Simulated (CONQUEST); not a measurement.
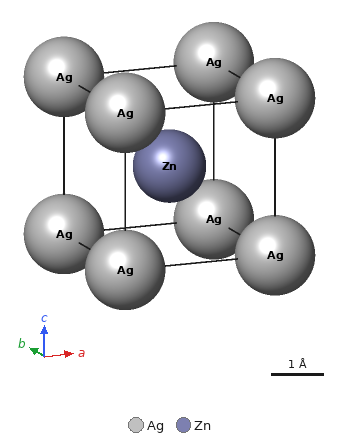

**Figure 1.** The structure (spheres-only view of the cell of the calculation, seen slightly off an axis).

## Density-of-states run, with input and output: ZnAg

ZnAg (Pm-3m, 2 atoms in the cell), computed with Kohn-Sham DFT of a periodic cell, revPBE, PseudoDojo NC PBE, no spin polarisation (CONQUEST 1.3).

The structure derives from an entry of the Crystallography Open Database.

The input:
```
IO.Title ZnAg
IO.Coordinates coords.dat
IO.FractionalAtomicCoords F
IO.Iprint 2
IO.Iprint_init 1
General.NumberOfSpecies 2
General.PseudopotentialType hamann
General.FunctionalType 102
General.DifferentFunctional T
AtomMove.TypeOfRun static
AtomMove.FullStress T
Grid.GridCutoff 80
DM.SolutionMethod diagon
Diag.MPMesh T
Diag.GammaCentred T
Diag.MPMeshX 5
Diag.MPMeshY 5
Diag.MPMeshZ 5
Diag.kT 0.00099223
minE.SCTolerance 1e-6
SC.MaxIters 100
IO.AtomChargeOutput T
IO.writeDOS T
IO.write_proj_DOS T
IO.DumpChargeDensity T
IO.DumpTotPot T
%block ChemicalSpeciesLabel
1 107.870 Ag
2 65.390 Zn
%endblock
```

Hardware: 1 thread of AMD EPYC (Zen 5), 16 GiB of memory available, shared host.

Command:
```bash
Conquest, then PostProcessCQ with the Process lines added to Conquest_input
```

The program's output:
```
Simulation cell dimensions:     5.9640 a0 x     5.9640 a0 x     5.9640 a0

      Atomic coordinates (a0)
         Atom         X         Y         Z  Species
            1    0.0000    0.0000    0.0000        1
            2    2.9820    2.9820    2.9820        2

         Monkhorst-Pack mesh:   5 x   5 x   5 gamma-centred
        This calculation includes non-local pseudopotentials,
         with a maximum core radius of      7.33347369

    Job title: ZnAg
    Job to be run: static calculation

    Ground state search:
      Support functions represented with PAO basis
      1:1 PAO to SF mapping
      Non-spin-polarised electrons
      Solving for the K matrix using diagonalisation
      Using Fermi-Dirac smearing

    Integration grid size:     32 x   32 x   32

    Integration grid spacing:  0.186 a0 x 0.186 a0 x 0.186 a0

    Number of species:  2
    --------------------------------------------------------
    |   #  mass (au)  Charge (e)  SF Rad (a0)  NSF  Label  |
    --------------------------------------------------------
    |   1    107.870      19.000        7.641   13  Ag     |
    |   2     65.390      20.000        6.523   13  Zn     |
    --------------------------------------------------------
          SCF tolerance:                 0.00000100
          SCF iterations:               100

    The functional used will be GGA revPBE98

           radial cut-off to be used is taken to be max PAO cut-off radius for this species:    7.333474

           greatest ang. mom. for making density from PAOs:  2

           radial cut-off to be used is taken to be max PAO cut-off radius for this species:    6.252882

           greatest ang. mom. for making density from PAOs:  2
    Minimum blocs/proc is      512. Maximum blocs/proc is      512
    set_atom_dens: In set_atomic_density, electrons :      39.000000000000
 matrix_size & matrix_size_padH =           26          26

    Screened ion int: energy:    -308.587363625534 Ha

    new_SC_potl: Starting.  Tolerance:  0.10000E-05

    PulayMixSC: Starting Pulay mixing, A_up =  0.500 A_dn =  0.500
    PulayMixSC: Spin non-polarised calculation.
          Harris-Foulkes Energy            :      -364.116388703724340 Ha
          GroundState Energy (E-(1/2)TS)   :      -364.116432481053323 Ha
          Free Energy (E-TS)               :      -364.116476258382306 Ha
          DFT Total Energy                 :      -364.097817062661420 Ha
          Total number of electrons        :        39.000000000000213
    PulayMixSC: Pulay iteration     1 residual:              0.19504E-02
          Harris-Foulkes Energy            :      -364.105923610426032 Ha
          GroundState Energy (E-(1/2)TS)   :      -364.105967129850910 Ha
          Free Energy (E-TS)               :      -364.106010649275731 Ha
          DFT Total Energy                 :      -364.104580351491052 Ha
          Total number of electrons        :        39.000007091223999
    PulayMixSC: Pulay iteration     2 residual:              0.57274E-03
          Harris-Foulkes Energy            :      -364.105060905687367 Ha
          GroundState Energy (E-(1/2)TS)   :      -364.105104425188131 Ha
          Free Energy (E-TS)               :      -364.105147944688838 Ha
          DFT Total Energy                 :      -364.105004920974693 Ha
          Total number of electrons        :        39.000012507436722
    PulayMixSC: Pulay iteration     3 residual:              0.20688E-03
          Harris-Foulkes Energy            :      -364.105031889950340 Ha
          GroundState Energy (E-(1/2)TS)   :      -364.105075409267954 Ha
          Free Energy (E-TS)               :      -364.105118928585568 Ha
          DFT Total Energy                 :      -364.105030040625024 Ha
          Total number of electrons        :        39.000014211852630
    PulayMixSC: Pulay iteration     4 residual:              0.62933E-04
          Harris-Foulkes Energy            :      -364.105030795209586 Ha
          GroundState Energy (E-(1/2)TS)   :      -364.105074314530100 Ha
          Free Energy (E-TS)               :      -364.105117833850557 Ha
          DFT Total Energy                 :      -364.105030764186836 Ha
          Total number of electrons        :        39.000016087502033
    PulayMixSC: Pulay iteration     5 residual:              0.26271E-05
          Harris-Foulkes Energy            :      -364.105030937854622 Ha
          GroundState Energy (E-(1/2)TS)   :      -364.105074457013473 Ha
          Free Energy (E-TS)               :      -364.105117976172380 Ha
          DFT Total Energy                 :      -364.105030936430126 Ha
          Total number of electrons        :        39.000016259247509
    PulayMixSC: Pulay iteration     6 residual:              0.58448E-06
    PulayMixSC: Reached SCF tolerance of  0.58448E-06 after      6 iterations
      | Number of electrons      =        39.000016
      |* band energy as 2Tr[K.H] =       -56.553549391419253 Ha
      |  screened ion-ion energy =      -308.587363625533612 Ha
      |  Ha correction           =         2.013536748104402 Ha
      |  XC correction           =        -0.977660988767824 Ha
      | GS Energy as E-(1/2)TS   =      -364.105074457013473 Ha
      | Free Energy as E-TS      =      -364.105117976172380 Ha
      |* Harris-Foulkes energy   =      -364.105030937854622 Ha
      |* DFT total energy        =      -364.105030936430126 Ha
      |  estimated accuracy      =        -0.000000001424496 Ha
    get_E_and_F: Change in energy during last step of electronic optimisation: -0.14265E-06

    BIBLIOGRAPHY: Please consider citing the following references in the conquest.bib file

    CONQUEST:         Bowler2002pt, Miyazaki2004, Nakata2020
    Basis:            Bowler2019
    DM:               Bowler:2006xr
    Pseudopotentials: Hamann2013, Bowler2019
    XC functional:    Zhang1998

    Warnings written to file Conquest_warnings; please check
```

File coords.dat:
```
    5.9639756493     0.0000000000     0.0000000000
    0.0000000000     5.9639756493     0.0000000000
    0.0000000000     0.0000000000     5.9639756493
2
  0.0000000000   0.0000000000   0.0000000000 1 T T T
  2.9819878247   2.9819878247   2.9819878247 2 T T T
```

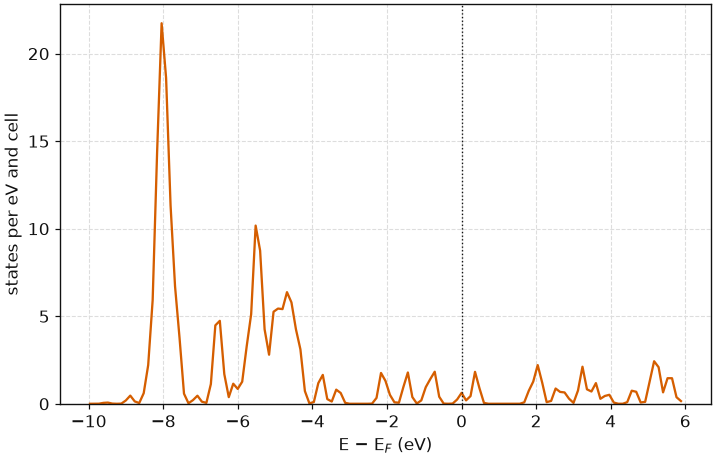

**Figure 2.** Density of states from the levels on the mesh of the run, whose fine structure reflects that mesh, with energies from the Fermi level of the run. At the top of the window the curve may fall because the computed bands end.

Results in brief:

- outcome: converged
- space group (tolerance 0.01 Å): Pm-3m (221)
- electrons treated: 39
- free energy: −9907.8050 eV
- Fermi energy of the self-consistent step: −3.319 eV
- gap on the k-point mesh: none (metallic)
- wall time: 6.7 s
- peak memory: 0.23 GiB

Further notes kept with the run: read_and_write: Functional in input file differs to pseudopotential but proceeding: 102 101. Points of doubt noted for this run: potential of other functional; small atomic basis.
